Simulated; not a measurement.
# Cd$_{2}$SeS: single-point calculation

System: Cd$_{2}$SeS (P3m1, 4 atoms in the cell).
Method: DFT PBE, scalar-relativistic, plane waves, PAW, no spin polarisation.

The structure derives from a Materials Project entry. Figures and captions count atoms from 1; the log counts them from 0 in places.

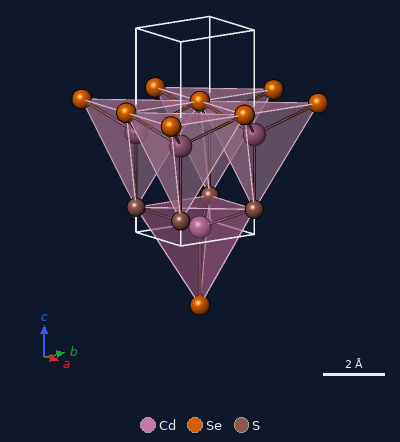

The input geometry (polyhedral view of the cell of the calculation, seen slightly off an axis; polyhedra are completed across the faces of the cell).

Input
```yaml
crystal:
  lattice:
    - [3.9733668628, 0.0, 0.0]
    - [-1.9866834314, 3.4410366417, 0.0]
    - [0.0, 0.0, 6.8429324111]
  atoms:
    - { symbol: Cd, position: [0.0, 0.0, 0.4891501312] }
    - { symbol: Cd, position: [0.3333333333, 0.6666666667, 0.0104637576] }
    - { symbol: Se, position: [0.3333333333, 0.6666666667, 0.6263678731] }
    - { symbol: S, position: [0.0, 0.0, 0.122017238] }
basis:
  ecutwfc: 420
kpoints:
  mp_grid: { grid: [9, 9, 4] }
hamiltonian:
  xc: pbe
  pseudopotentials: { kind: paw }
scf:
  occupations: { method: gaussian, width: 0.05 }
output:
  forces: true
  stress: true
  eigenvalues: true
  write_density: true
  write_potential: true
  elf: true
  volumetric_format: npy
```

Hardware: 1 thread of Arm Neoverse N1, 98 GiB of memory available, shared host.

Run as:
```bash
dft run input.yaml --threads 1 --pin off --max-ram 2048MiB --backend cpu --events-out ev --progress --plain --runs-dir out
```

What the program printed
```
Engine: dft, aarch64-unknown-linux-gnu
Pseudopotentials: kind: paw
Pseudopotential: Cd, paw, valence charge 20, recommended cutoff 420 eV (normal), Cd.paw
Pseudopotential: Se, paw, valence charge 16, recommended cutoff 420 eV (normal), Se.paw
Pseudopotential: S, paw, valence charge 6, recommended cutoff 420 eV (normal), S.paw
Functional definition: PBE
  parameter kappa = 0.804
  parameter beta = 0.06672455060314922
  exchange = pbe_x(kappa = kappa, mu = beta*pi^2/3)
  correlation = pbe_c(beta = beta)
Crystal: 4 atoms, lattice volume = 93.560 Å³
Basis set: ecut = 420 eV, 1823 PW (Γ), exchange–correlation on 54×54×96 points (8 copies of the dense FFT grid, shifted against one another)
Bands: 38, of which v1, the nominal top of the filled ones, is band 31 counted from 1 (30 counted from 0)
Symmetry: 6 space group operations
Space group: P3m1 (ITA 156), of the structure as read, at distance tolerance 4.5e-5 Å
k-points: 43 of 324 (time reversal used)
Non-local potential: Cd, projectors of the file, l = 0: 3, l = 1: 2, l = 2: 2, l = 3: 1
Non-local potential: Se, projectors of the file, l = 0: 2, l = 1: 2, l = 2: 3, l = 3: 1
Non-local potential: S, projectors of the file, l = 0: 2, l = 1: 2, l = 2: 2
PAW form: soft (Blöchl's): semilocal exchange-correlation on the pseudo side does not see the compensation charge
PAW one-centre angular grid: Cd, 590 points (default); XC on 64 Gauss nodes
PAW one-centre angular grid: Se, 590 points (default); XC on 64 Gauss nodes
PAW one-centre angular grid: S, 110 points (default); XC on 64 Gauss nodes
Initial density: superposition of atomic densities (neutral atoms: chi_scale 0, normalization atom), corrected by the library's trained network
Initial wavefunctions: pseudopotential atomic-orbital guess
Functional: x = pbe(κ = 0.804, μ = 0.2195149727645171), c = pbe(β = 0.06672455060314922)
SCF iter   1: F=—  HF=-22881.909512 eV  |F-HF|=—  |Δ(HF+E_count)|=         —  Δρ=7.74e-4  dr2=5.45e-4  ethr=1.77e-3  ⟨swp⟩=6.4  Hψ=6301  notcnv=0  defer=5
preconditioner: auto → Resta (q_TF=auto, 2.547 Å⁻¹)  ε∞=4.4  [insulator: Δε(μ)=0.907 eV  Ē_g=12.478 eV  σ=0.050 eV  W_gap=1.00  n_scr=22 (ndim 8)  ℏωp=23.0 eV  f_vac=0.131  D(μ)=0.00/eV (n_scr^D=0)  ε∞_Penn≈4.4]
SCF iter   2: F=—  HF=-22881.911117 eV  |F-HF|=—  |Δ(HF+E_count)|=   1.60e-3  Δρ=3.46e-4  dr2=1.35e-4  ethr=8.78e-7  ⟨swp⟩=2.3  Hψ=3348  notcnv=0  defer=22
SCF iter   3: F=—  HF=-22881.911189 eV  |F-HF|=—  |Δ(HF+E_count)|=   7.18e-5  Δρ=1.50e-4  dr2=2.49e-5  ethr=2.17e-7  ⟨swp⟩=2.2  Hψ=2324  notcnv=0  defer=22
SCF iter   4: F=—  HF=-22881.911224 eV  |F-HF|=—  |Δ(HF+E_count)|=   3.50e-5  Δρ=5.39e-5  dr2=3.13e-6  ethr=4.02e-8  ⟨swp⟩=2.0  Hψ=2519  notcnv=0  defer=22
SCF iter   5: F=—  HF=-22881.911226 eV  |F-HF|=—  |Δ(HF+E_count)|=   2.80e-6  Δρ=2.29e-5  dr2=6.14e-7  ethr=5.05e-9  ⟨swp⟩=2.0  Hψ=2531  notcnv=0  defer=22
SCF iter   6: F=-22881.911227 eV  HF=-22881.911227 eV  |F-HF|=2.39e-8  |Δ(HF+E_count)|=   4.49e-7  Δρ=7.10e-6  dr2=4.55e-8  ethr=1.61e-10  ⟨swp⟩=10.1  Hψ=11343  notcnv=0
SCF 1 converged in 6 iterations: F = -22881.911227 eV  dr2 = 4.55e-8
  greatest PAW one-centre occupation: 1.000 electrons in one spin orbital (limit 2), on the Cd atom at site 0 (counted from 0), in its partial waves of l = 0
```

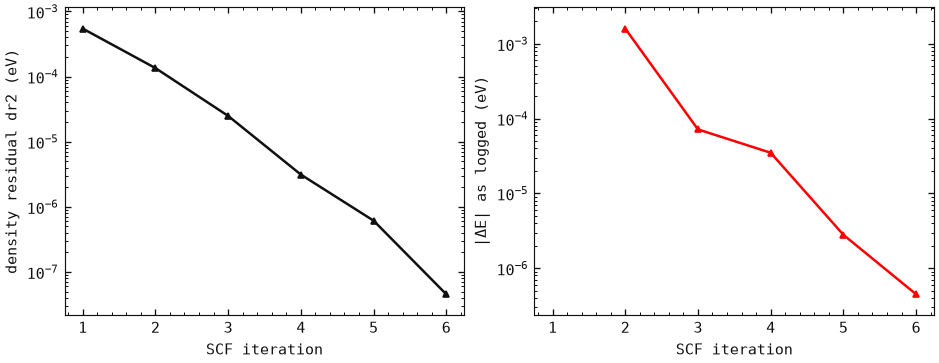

Convergence of the self-consistent field: density residual dr2 and size of the energy change against the SCF iteration. The residual falls at every step.

```
SCF converged after 6 iterations
Free energy (F): -22881.911227 eV
Harris-Foulkes:  -22881.911227 eV  (|F-HF|=2.39e-8)
Internal energy: -22881.911227 eV  (E = F + TS)
E sigma→0 (E₀):  -22881.911227 eV
Fermi energy:    9.785306 eV
--- Per-component energies (eV) ---
  E_band       = -1302.190979
  E_kinetic    = 1243.041313
  E_local      = -10139.453327  (includes V_loc(G=0)·N_el)
  E_nonlocal   = -500.945507
  E_hartree    = 4796.426862
  E_xc         = -558.632267
  E_vxc        = -634.087327  (∫ρ·V_xc dr)
  E_paw        = -10677.030921  (= ΣΔE_a)
  E_vpaw       = -863.598304  (= ΣTr[D̂ρ^β])
  E_aug_tail   = -0.000560  (compensation charges beyond the density's cutoff)
  E_ewald      = -7045.316819
  E_smearing   = -0.000000  (= −TS)
  E_closure    = 0.000000  (closes the sum)
  Σ components = -22881.911227   (vs F -22881.911227, Δ=0.00e0)
--- Forces (eV/Å), atoms counted from 1 ---
  atom   1  Cd    -0.00000000     0.00000000    -0.81346908
  atom   2  Cd     0.00000000    -0.00000000    -0.56207947
  atom   3  Se     0.00000000     0.00000000     0.86148126
  atom   4  S      0.00000000     0.00000000     0.51407654
  max |Σ_I F_I| component: 9.24e-6 eV/Å
--- Stress (GPa, compression-positive) ---
       15.634562       0.000000      -0.000000
        0.000000      15.634562       0.000000
        0.000000       0.000000       7.867365
  P = ⅓ Tr σ = 13.0455 GPa (130.455 kbar)
--- Band table (eV; the first three rows and the last of 43) ---
  k-point 0: bands = ["-92.7179", "-92.6324", "-53.7985", "-53.7905", "-53.7905", "-53.7130", "-53.7130", "-53.6982", "-37.6094", "-37.6048", "-37.6048", "-37.5918", "-37.5918", "-4.1871", "-3.7162", "0.6974", "0.6974", "0.8074", "0.8786", "0.8786", "1.2956", "1.2956", "1.4129", "1.4129", "1.7249", "3.9562", "8.2588", "8.2588", "8.8619", "9.3291", "9.3291", "10.2396", "12.0885", "15.0484", "15.4752", "15.4752", "16.6196", "16.6196"]
  k-point 1: bands = ["-92.7179", "-92.6324", "-53.7985", "-53.7905", "-53.7905", "-53.7131", "-53.7131", "-53.6982", "-37.6094", "-37.6048", "-37.6048", "-37.5918", "-37.5918", "-4.1193", "-3.7846", "0.7003", "0.7003", "0.8558", "0.8708", "0.8708", "1.3074", "1.3074", "1.4052", "1.4052", "1.4268", "4.6402", "7.7084", "8.3315", "8.3315", "9.2379", "9.2379", "11.2117", "12.1570", "14.7688", "15.5517", "15.5517", "16.2047", "16.3624"]
  k-point 2: bands = ["-92.7179", "-92.6324", "-53.7985", "-53.7905", "-53.7905", "-53.7131", "-53.7131", "-53.6982", "-37.6094", "-37.6048", "-37.6048", "-37.5918", "-37.5918", "-3.9705", "-3.9342", "0.7037", "0.7037", "0.8627", "0.8627", "1.0099", "1.0840", "1.3217", "1.3217", "1.3949", "1.3949", "5.9632", "6.1910", "8.4218", "8.4218", "9.1291", "9.1291", "11.8667", "12.2630", "14.7634", "15.3208", "15.7218", "15.7218", "16.0344"]
  k-point 42: bands = ["-92.7179", "-92.6324", "-53.7984", "-53.7913", "-53.7911", "-53.7137", "-53.7137", "-53.6981", "-37.6093", "-37.6050", "-37.6048", "-37.5918", "-37.5917", "-3.5595", "-3.4772", "0.9458", "1.0317", "1.0393", "1.0439", "1.2630", "1.3139", "1.3193", "1.3372", "2.0320", "2.0563", "4.2894", "4.5230", "5.8633", "6.2887", "7.3851", "7.7369", "13.0902", "13.1446", "14.6307", "15.0701", "15.5517", "16.6344", "18.1292"]
```

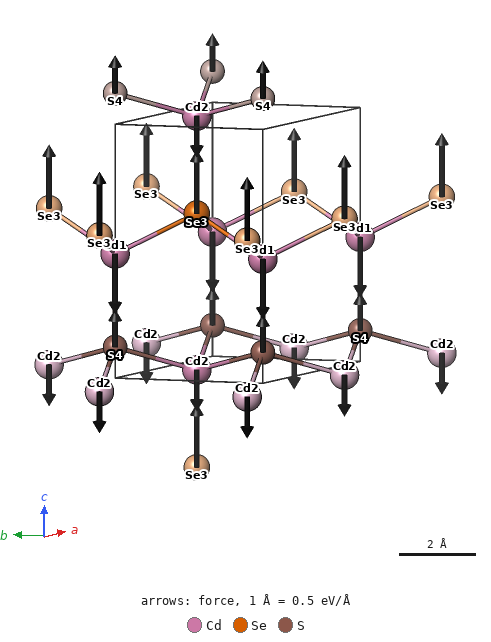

Forces on the atoms as black arrows (ball-and-stick view of the cell of the calculation, seen at an oblique angle; neighbours outside the cell are drawn fainter; atoms are numbered from 1 in the order of the input). The largest act on Se3 (0.86 eV/Å); Cd1 (0.81 eV/Å); Cd2 (0.56 eV/Å); S4 (0.51 eV/Å). The geometry is not a stationary point of this energy.

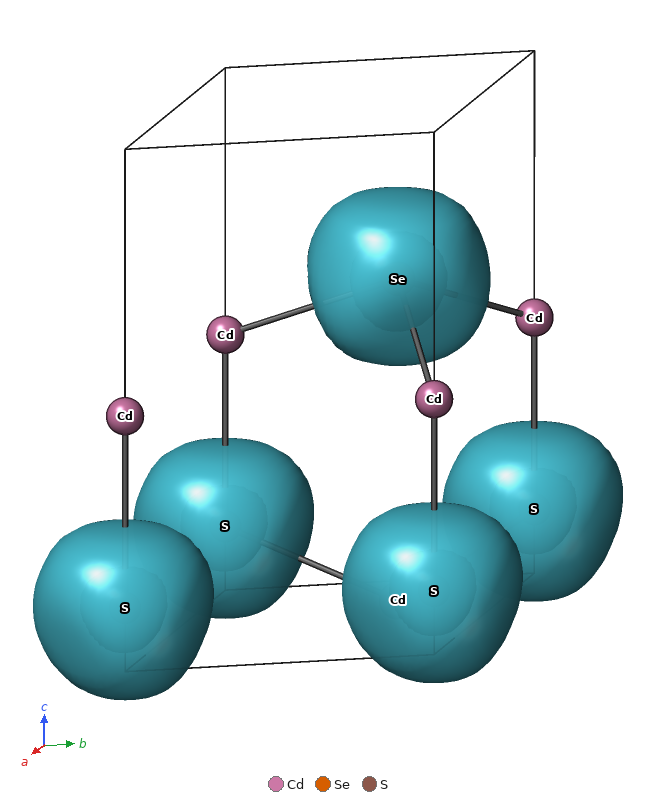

Isosurface of the ELF at 0.7 (cyan), seen slightly off an axis. Only the valence region is drawn (cores and ρ < 0.01 e/Å³ removed). Sticks mark near contacts. The outline is the cell set on symmetry axes. Values along the shortest contacts: Cd–S (2.42 Å): the ELF is about 0.35 at the midpoint. Cd–Se (2.48 Å): the ELF is about 0.35 at the midpoint. The fields are those of the smooth PAW valence density.

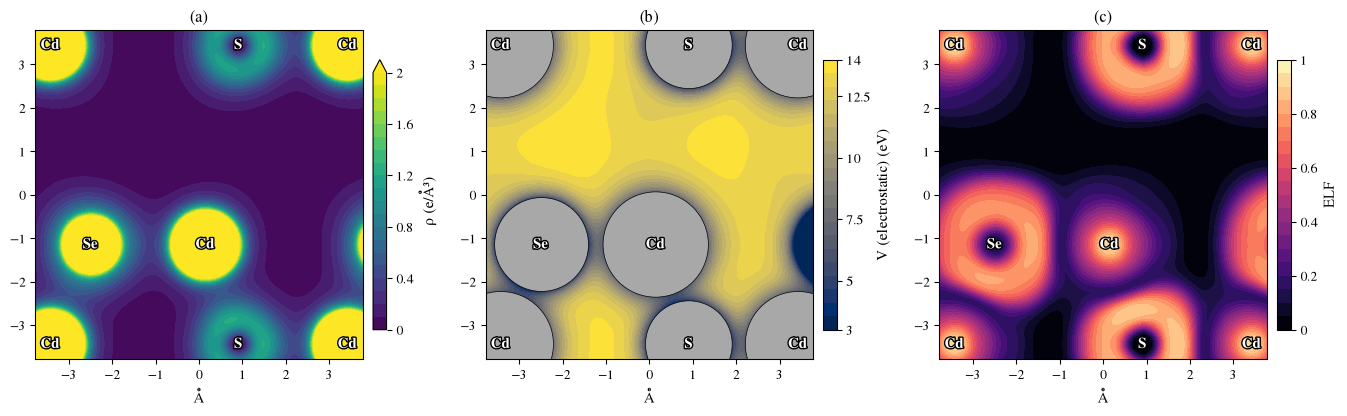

(a) valence pseudo-density; (b) electrostatic potential energy of an electron; (c) ELF on the (110) plane of the conventional cell. Grey discs, where drawn, cover atomic cores. The section cuts through Cd, Se and S sites. Cd–S (2.42 Å): ρ is about 0.51 e/Å³ halfway; the ELF is about 0.35 at the midpoint. Cd–Se (2.48 Å): the density is about 0.5 e/Å³ at the midpoint; the ELF is about 0.35 at the midpoint. Cd–S (2.51 Å): ρ is about 0.43 e/Å³ halfway; the ELF is about 0.30 at the midpoint. Cd–Se (2.63 Å): ρ is about 0.38 e/Å³ halfway; the ELF is about 0.35 at the midpoint. Away from the nuclei the density in this plane falls to 0.01 e/Å³ at its lowest. The strong features right at Cd lie inside the PAW spheres (semicore, d or f shells) and say nothing about bonding. Outside the cores the potential energy rises away from the atoms and is highest about 2.4 Å from the nearest atoms; outside the discs it spans about 11 eV, and its zero is arbitrary.

Summary

| quantity | value |
| --- | --- |
| outcome | converged |
| space group (tolerance 0.01 Å) | P3m1 (156) |
| electrons treated | 62 |
| free energy | −22881.9112 eV |
| Fermi energy | 9.785 eV |
| gap on the k-point mesh | 0.91 eV |
| pressure | 13.05 GPa |
| largest force (length of the vector) | 0.861 eV/Å |
| wall time | 29 s |
| peak memory | 0.38 GiB |

Notes

The cell is under a pressure of 13.0 GPa at this level, so it is not at its equilibrium volume.
